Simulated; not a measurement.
## CsCaF3 (Pm-3m):Ca_Cs, thermodynamic levels from a 60-atom cell

Wanted: the transition levels of a antisite in CsCaF3 (Pm-3m), from a cell of 60 host atoms with 1 Cs taken out and 1 Ca put in.

Main program and level: unnamed code; place-levels on PBEsol runs: charge-transition levels and formation energies with image-charge correction and potential alignment at the atomic sites.

### Step 1. Starting point

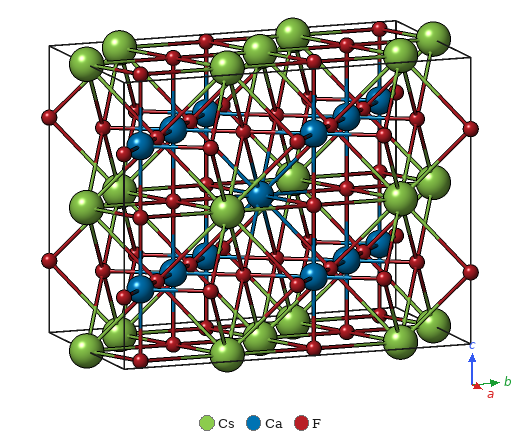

The cell as given, slightly off an axis (caesium green, calcium blue, fluorine red). Some periodic images of atoms are drawn too.

The cell holds 60 atoms: 11 Cs, 13 Ca and 36 F. Its edges and angles: a = 10.048 Å, b = 12.710 Å, c = 8.987 Å, α = 90.0°, β = 90.0°, γ = 108.4°. It derives from CsCaF3 (space group Pm-3m). Nearest the centre at fractional (0.667, 0.667, 0.500): Ca48 at 0.00 Å, F42 at 3.18 Å, F57 at 3.18 Å, F58 at 3.18 Å, F39 at 3.18 Å, F54 at 3.18 Å, F30 at 3.18 Å, F38 at 3.18 Å.

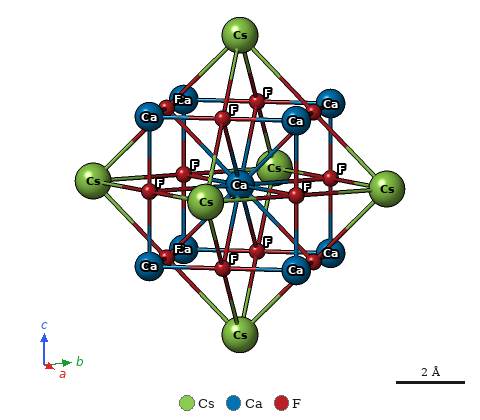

The atoms within 5 Å of the centre.

The host's dielectric constants go in as inputs: 2.41 for the electrons alone, 9.75 with the ions, from a response run on this crystal (DFPT, PBEsol) at that run's own cell.

The cell's shortest repeat is 9.0 Å.

### Step 2. The runs of each charge state

A transition level is the Fermi level at which two charge states cost the same, so each charge needs its own total energy, at its own relaxed structure.

Random displacements of about 0.05 Å break the site symmetry at the start, so that the relaxation can reach a distorted minimum if there is one. Forces are taken at one point at (¼, ¼, ¼). The cell holds 1 electron fewer than the neutral one, with a uniform background that keeps it neutral on the whole.

The sampling was tested on the host first: at the k-points planned (1x1x1 shifted 0.25 0.25 0.25) its energy lies 0.000 eV an atom from the dense-mesh value, under the bound of 0.02 eV set for this test; that bounds the host's error, not the defect's.

One state's input; the others differ in charge, spin, start and seed, and in occupations where the table says so.

The input, qp1.relax/input.yaml:

```yaml
crystal:
  lattice:
    - [8.98746522, 4.49373261, 0.0]
    - [-8.98746522, 8.98746522, 0.0]
    - [0.0, 0.0, 8.98746522]
  atoms:
    - { symbol: Cs, position: [0.0, 0.0, 0.0] }
    - { symbol: Cs, position: [0.33333333, 0.33333333, 0.0] }
[... 3 atom lines left out ...]
    - { symbol: Ca, position: [0.66666667, 0.41666667, 0.25] }
[... 14 atom lines left out ...]
    - { symbol: Ca, position: [0.66666667, 0.41666667, 0.75] }
[... 8 atom lines left out ...]
    - { symbol: F, position: [0.66666667, 0.41666667, 0.5] }
[... 3 atom lines left out ...]
    - { symbol: Ca, position: [0.0, 0.75, 0.25] }
    - { symbol: Ca, position: [0.33333333, 0.58333333, 0.25] }
    - { symbol: Ca, position: [0.66666667, 0.91666667, 0.25] }
[... 1 atom line left out ...]
    - { symbol: F, position: [0.5, 0.5, 0.25] }
    - { symbol: F, position: [0.83333333, 0.83333333, 0.25] }
[... 1 atom line left out ...]
    - { symbol: F, position: [0.5, 0.75, 0.25] }
    - { symbol: F, position: [0.83333333, 0.58333333, 0.25] }
[... 5 atom lines left out ...]
    - { symbol: Ca, position: [0.66666667, 0.66666667, 0.5] }
    - { symbol: Ca, position: [0.0, 0.75, 0.75] }
[... 1 atom line left out ...]
    - { symbol: Ca, position: [0.66666667, 0.91666667, 0.75] }
[... 1 atom line left out ...]
    - { symbol: F, position: [0.5, 0.5, 0.75] }
    - { symbol: F, position: [0.83333333, 0.83333333, 0.75] }
[... 1 atom line left out ...]
    - { symbol: F, position: [0.5, 0.75, 0.75] }
    - { symbol: F, position: [0.83333333, 0.58333333, 0.75] }
    - { symbol: F, position: [0.0, 0.75, 0.5] }
    - { symbol: F, position: [0.33333333, 0.58333333, 0.5] }
    - { symbol: F, position: [0.66666667, 0.91666667, 0.5] }
  host:
    repeats: [1, 2, 2]
    atoms:
      - { symbol: Cs, position: [0.0, 0.0, 0.0] }
      - { symbol: Cs, position: [0.33333333, 0.66666667, 0.0] }
      # ... 13 more atoms of the perfect host
total_charge: 1
basis:
  ecutwfc: 420
  xc_grid: 2
hamiltonian:
  xc: pbesol
kpoints:
  mp_grid: { grid: [1, 1, 1], shift: [0.25, 0.25, 0.25] }
scf:
  occupations: { method: fixed }
  max_iter: 100
output:
  forces: true
  charged_corrections:
    epsilon: 2.41
    static_epsilon: 9.75
    defect_position: [0.666667, 0.666667, 0.5]
relax:
  f_tol: 0.02
  max_steps: 80
  random_displacement: { amplitude: 0.05, seed: 3599 }
checkpoint:
  write: "../qp1.relax.run"
  compress: false
  write_wavefunctions: true
  write_every: 100000
```

Launch:

```sh
$ dft run input.yaml --threads 4 --pin off --max-ram 7536MiB --backend cpu --events-out ev --progress --plain --runs-dir out
```

The relaxed structure is kept and the sampling changed to a 2×2×2 shifted mesh.

The run of this state that the levels use, under PBEsol:

The input, qp1.point/input.yaml:

```yaml
crystal:
  checkpoint: "../qp1.relax.run"
  host: checkpoint
total_charge: 1
basis:
  ecutwfc: 420
  xc_grid: 2
hamiltonian:
  xc: pbesol
kpoints:
  mp_grid: { grid: [2, 2, 2], shift: [0.5, 0.5, 0.5] }
scf:
  occupations: { method: fermi_dirac, width: 0.01 }
  max_iter: 100
output:
  forces: true
  eigenvalues: true
  charged_corrections:
    epsilon: 2.41
    static_epsilon: 9.75
    defect_position: [0.666667, 0.666667, 0.5]
  eigenstates: { localisation: true }
  populations: true
  band_densities: [{ bands: [v1, v1] }, { bands: [c1, c1] }]
  write_density: true
  write_potential: true
  volumetric_format: npy
  elf: true
checkpoint:
  read: "../qp1.relax.run"
  write: "../qp1.point.run"
  compress: false
  write_wavefunctions: false
  write_every: 100000
```

Relaxations under PBEsol at one point at (¼, ¼, ¼); times on 4 threads of Arm Neoverse V2, shared host:

```tsv
charge	moment (μB)	occupations	outcome	steps	largest displacement against the far atoms (Å)	time
0	1	fixed	converged	12	0.91	5.8 min
+1	0	fixed	converged	10	0.89	2.2 min
```

Single points under PBEsol at a 2×2×2 shifted mesh; times on 4 threads of Arm Neoverse V2, shared host:

```tsv
charge	moment (μB)	occupations	outcome	time
0	1	fermi-dirac	converged	3.6 min
+1	0	fermi-dirac	converged	90 s
```

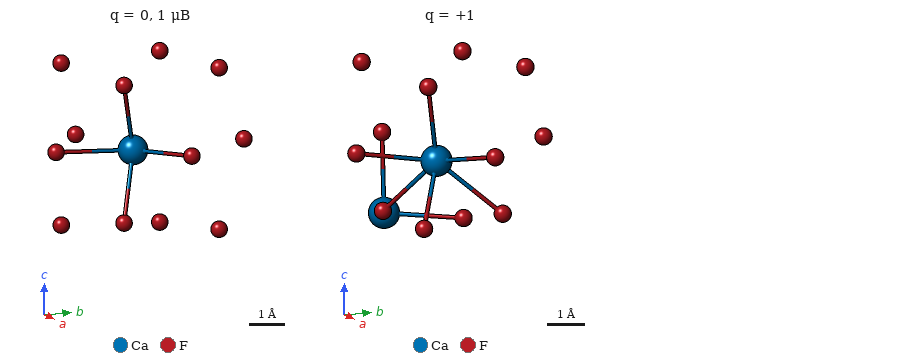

The structures near the centre after relaxation with PBEsol, by charge. Bonds to atoms that aren't drawn are left out.

Distances (Å) from Ca48 to the nearest atoms after relaxation with PBEsol:

```tsv
charge	moment (μB)	1.	2.	3.	4.	5.	6.
0	1	F 2.27	F 2.27	F 2.28	F 2.29	F 3.41	F 3.41
+1	0	F 2.26	F 2.35	F 2.36	F 2.37	F 2.39	F 2.40
```

### Step 3. Placing the levels, PBEsol

A charged cell interacts with its images and the background, and its potential has another zero than the host's. place-levels removes the first by a point-charge model, screened by the static dielectric constant since the ions have relaxed around the charge, and the second by comparing potentials at atoms far from the defect.

The host is a run of the defect-free crystal in the same cutoffs, grids and k-points, so that basis and sampling errors cancel in part in the differences. Its band edges come from a run of the primitive cell that searches the zone for them. The host is run in a cell of 15 atoms on a matching mesh. Chemical potentials are energies per atom of Cs (bcc) and Ca (fcc), run with the same functional and cutoff.

The input, levels.point.yaml:

```yaml
host:
  run: host.point.run
  levels_from: { run: edges.point.run }
states: [q0_M1.point.run, qp1.point.run]
geometry_from:
  q0_M1.point.run: q0_M1.relax.run
  qp1.point.run: qp1.relax.run
chemical_potentials:
  Cs:
    energy: -5585.796162
    dataset: <sha256 of the dataset>
  Ca:
    energy: -1793.730512
    dataset: <sha256 of the dataset>
epsilon: 2.41
static_epsilon: 9.75
vertical:
  - { from: qp1.point.run, to: qp1.point_neutral.run }
```

Launch:

```sh
$ dft place-levels levels.point.yaml -- --threads 4 --pin off --max-ram 7536MiB
```

Numbers of over 12 decimals in the logs are rounded to 6 here.

What it wrote:

```text
[... repeated set-up lines and file paths are left out, and long positions are rounded to six places ...]
(+1/0) 6.481 eV above the valence edge, 0.615 eV under the conduction edge
formation energy of charge +1: -4.940 eV with the Fermi level at the valence edge
formation energy of charge 0: +1.541 eV with the Fermi level at the valence edge
vertical +1 to 0: no energy, since no alignment is typed
  the change from vertical[0].from (qp1.point.run) to vertical[0].to (qp1.point_neutral.run): by its potential at epsilon 2.41 it stands at 0.646 0.673 0.505, with an rms radius of about 3.8 Å (2.1 2.4 2.1 Å across the planes of the cell's vectors); [...]
  edges by pbesol of host.levels_from (edges.point.run), its mesh sampled to repeats of 26.96 Å (the valence edge +0.030 eV and the conduction edge -0.477 eV from those of the host's own run), gap 7.096 eV; the host is sampled to repeats of 26.96 Å
  the defect's cells are sampled to repeats of 26.96 Å, like sampling
  charge +1: -113694.1033 eV with its correction of +0.059 eV, at epsilon 9.75, aligned at sites: -0.1408 eV, mean over 39 atomic sites at or beyond 4.49 Å from the defect at [0.6667, 0.6667, 0.5000], with +0.000000 for the charge's moments and without [...]
  charge 0: +0.000 eV for its dipole among its images, +0.072 omitted
  of states[1] (qp1.point.run): it parts from the run at its places by a charge that spreads by about 2.1 Å along one vector (1.6 Å or more is wide), by its potential at epsilon 2.41, taken for that of held ions (one typed too small widens it), where the cell [...]
  of states[0] (q0_M1.point.run): the far atoms show a dipole or second moment of the defect's charge, for which the correction takes or leaves out 0.072 eV: further moments aren't read, and the relaxed atoms' own pattern can pass for one, so compare a larger [...]
  of vertical[0].from (qp1.point.run): its displacements don't fall off away from the defect: farther atoms stand 0.07 Å off the host's places. [...]
  of vertical[0].to (qp1.point_neutral.run): its displacements don't fall off away from the defect: farther atoms stand 0.07 Å off the host's places. [...]
```

It took 0.18 s on 4 threads of Arm Neoverse V2, shared host.

Under PBEsol the gap is 7.10 eV, (+1/0) 6.48 eV.

Levels between the charges placed, in eV above the valence top:

```tsv
	gap (eV)	(+1/0)
PBEsol	7.10	6.48
```

Corrections by state:

```tsv
charge	moment (μB)	image terms and alignment (eV)	band filling (eV)	ε used	over the lowest of its charge, as the program ranks them, band filling apart (eV)
+1	0.0	0.059	-	9.75	0.000
0	1.0	0.000	-	-	0.000
```

The charged structures listed were also run neutral, and place-levels reads from each pair, by the potential or the spins, how wide the charge is by which they differ; that can be the carrier of either run.

```tsv
charge	rms radius (Å)	spread where it is widest against the cell (Å)	wide from (Å)	reading
+1	3.8	2.05	1.56	wide
```

The neutral runs of these pairs need not share the spin of the lowest neutral state, and very wide values only mean spread over the cell.

From the program's caveats on the states, each cut to its opening words:

- charge +1: it parts from the run at its places by a charge that spreads by about 2.1 Å along one vector (1.6 Å or more is wide), by its potential at epsilon 2.41, taken [...]
- charge +1: the far atoms show a dipole or second moment of the defect's charge, for which the correction takes or leaves out 0.054 eV: further moments aren't read, and [...]
- charge +1: its displacements don't fall off away from the defect: farther atoms stand 0.07 Å off the host's places
- charge 0 (1 μB): the far atoms show a dipole or second moment of the defect's charge, for which the correction takes or leaves out 0.072 eV: further moments aren't read, and [...]

Chemical potentials of the elements' reference phases, run alike. Formation energies (elemental references), with the Fermi level at the valence top and at the conduction bottom (gap 7.10 eV):

```tsv
charge	at valence top (eV)	at conduction bottom (eV)	correction included (eV)
+1	-4.94	2.16	0.06
0	1.54	1.54	0.00
```

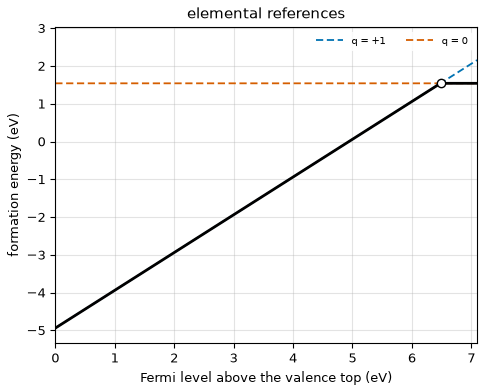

Formation energy against Fermi level; the thick line follows the lowest charge state and circles mark the transition levels.

### Step 4. The same at the relaxations' own k-points

The relaxations' own energies give the levels at their sampling, for comparison.

The input, levels.relax_mesh.yaml:

```yaml
host:
  run: host.relax.run
  levels_from: { run: edges.relax.run }
states: [q0_M1.relax.run, qp1.relax.run]
chemical_potentials:
  Cs:
    energy: -5585.796162
    dataset: <sha256 of the dataset>
  Ca:
    energy: -1793.730512
    dataset: <sha256 of the dataset>
```

Launch:

```sh
$ dft place-levels levels.relax_mesh.yaml -- --threads 4 --pin off --max-ram 7536MiB
```

What it wrote:

```text
(+1/0) 6.491 eV above the valence edge, 0.605 eV under the conduction edge
formation energy of charge +1: -4.938 eV with the Fermi level at the valence edge
formation energy of charge 0: +1.553 eV with the Fermi level at the valence edge
  edges by pbesol of host.levels_from (edges.relax.run), its mesh sampled to repeats of 26.96 Å (the valence edge +0.031 eV and the conduction edge -0.659 eV from those of the host's own run), gap 7.096 eV; the host is sampled to repeats of 13.48 Å
[... the lines on each state left out ...]
```

It took 0.08 s on 4 threads.

Levels between neighbouring charges, in eV above the valence top:

```tsv
	gap (eV)	(+1/0)
one point at (¼, ¼, ¼)	7.10	6.49
a 2×2×2 shifted mesh	7.10	6.48
```

Going from one point at (¼, ¼, ¼) to a 2×2×2 shifted mesh moves the levels that carry no band-filling term by up to 0.01 eV and formation energies against the elements by up to 0.01 eV.

### Step 5. Placing the levels, r2SCAN

r2SCAN on the same structure is run to see how far the result rests on the functional, though not on the errors that semilocal functionals share; the sampling changes too, to one point at (¼, ¼, ¼), so differences hold both changes.

The input, qp1.r2scan/input.yaml:

```yaml
crystal:
  checkpoint: "../qp1.relax.run"
  host: checkpoint
total_charge: 1
basis:
  ecutwfc: 500
  xc_grid: 2
hamiltonian:
  xc: r2scan
kpoints:
  mp_grid: { grid: [1, 1, 1], shift: [0.25, 0.25, 0.25] }
scf:
  occupations: { method: fermi_dirac, width: 0.01 }
  max_iter: 100
output:
  forces: true
  eigenvalues: true
  charged_corrections:
    epsilon: 2.41
    static_epsilon: 9.75
    defect_position: [0.666667, 0.666667, 0.5]
checkpoint:
  write: "../qp1.r2scan.run"
  compress: false
  write_wavefunctions: false
  write_every: 100000
```

Run time: 35 s. Hardware: 4 threads; peak memory 2.6 GiB.

The input, levels.r2scan.yaml:

```yaml
host:
  run: host.r2scan.run
  levels_from: { run: edges.r2scan.run }
states: [q0_M1.r2scan.run, qp1.r2scan.run]
geometry_from:
  q0_M1.r2scan.run: q0_M1.relax.run
  qp1.r2scan.run: qp1.relax.run
chemical_potentials:
  Cs:
    energy: -5685.927204
    dataset: <sha256 of the dataset>
  Ca:
    energy: -1821.672321
    dataset: <sha256 of the dataset>
```

Launch:

```sh
$ dft place-levels levels.r2scan.yaml -- --threads 4 --pin off --max-ram 7536MiB
```

What it wrote:

```text
(+1/0) 7.096 eV above the valence edge, 1.061 eV under the conduction edge
formation energy of charge +1: -5.393 eV with the Fermi level at the valence edge
formation energy of charge 0: +1.703 eV with the Fermi level at the valence edge
  edges by r2scan of host.levels_from (edges.r2scan.run), its mesh sampled to repeats of 26.96 Å (the valence edge +0.028 eV and the conduction edge -0.641 eV from those of the host's own run), gap 8.158 eV; the host is sampled to repeats of 13.48 Å
[... the lines on each state left out ...]
```

Wall time 0.12 s (4 threads).

Under r2SCAN the gap is 8.16 eV, (+1/0) 7.10 eV.

### Step 6. The ladder

Levels between neighbouring charges, in eV above each run's own valence top:

```tsv
	gap (eV)	(+1/0)	CPU time a state at this stage (restarts are quicker than cold starts)
PBEsol, 2×2×2 shifted mesh	7.10	6.48	9.6 min
r2SCAN on PBEsol structures, (¼, ¼, ¼)	8.16	7.10	5.3 min
```

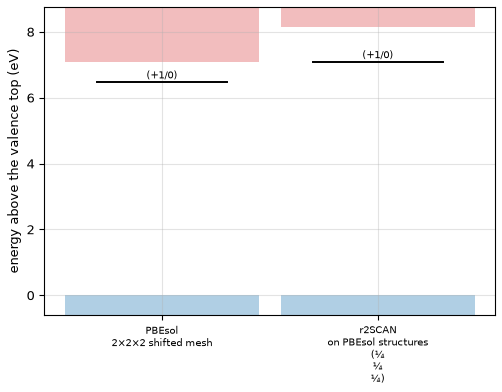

Levels between stable charges at each rung, each against its own band edges (shaded).

### Step 7. Results

| Quantity | Value |
| --- | --- |
| gap of the host | 7.10 eV (PBEsol) |
| level (plus 1/0) | 6.48 eV above the valence top |
| lowest of the charges placed, just above the valence top (0.02 eV) | +1 |
| lowest of the charges placed, just below the conduction bottom (0.02 eV) | 0 |
| lowest formation energy at mid-gap of the charges run, elemental references | -1.39 eV |

Of the charges placed (0 and +1), the lowest changes at 6.48 eV (+1/0) above the valence top, in a gap of 7.10 eV. Charges above +1 and below 0 were not placed, so these runs say nothing of levels that involve them. States placed: +1 at 0 μB; 0 at 1 μB. Other spin states or structures, where not listed, weren't placed. At charge 0 and +1 the atom put in ends up to 0.9 Å from its starting place, so the name tells the start alone and the levels can join different sites. Going from one point at (¼, ¼, ¼) to a 2×2×2 shifted mesh moves the levels that carry no band-filling term by up to 0.01 eV and formation energies against the elements by up to 0.01 eV. Keep in mind: the images are only 9.0 Å apart; PBEsol makes the gap too small and tends to spread out bound carriers; where a gas molecule sets a chemical potential or the host's formation energy, its binding is uncorrected; spin–orbit coupling, which can matter with heavy atoms, is left out.

[Logs are printed without paths, hosts, clocks, repeated set-up lines and the standing remarks that a program may print on its own settings, such as how far it seeks lower states.]

[Hosts, paths, dates, database ids (printed as entryN), source tags and the programs' standing remarks are cut or masked in the printed files.]

[Where a table of states has a column of steps, it counts the stored structures, which are thinned; the runs took as many ionic steps or more.]

[A defect's name tells the site on which it was built; relaxed atoms can leave that site.]

[For some hosts the program warned that the k-mesh of the response run may be too coarse for force constants and the static dielectric constant; such warnings are not shown here.]
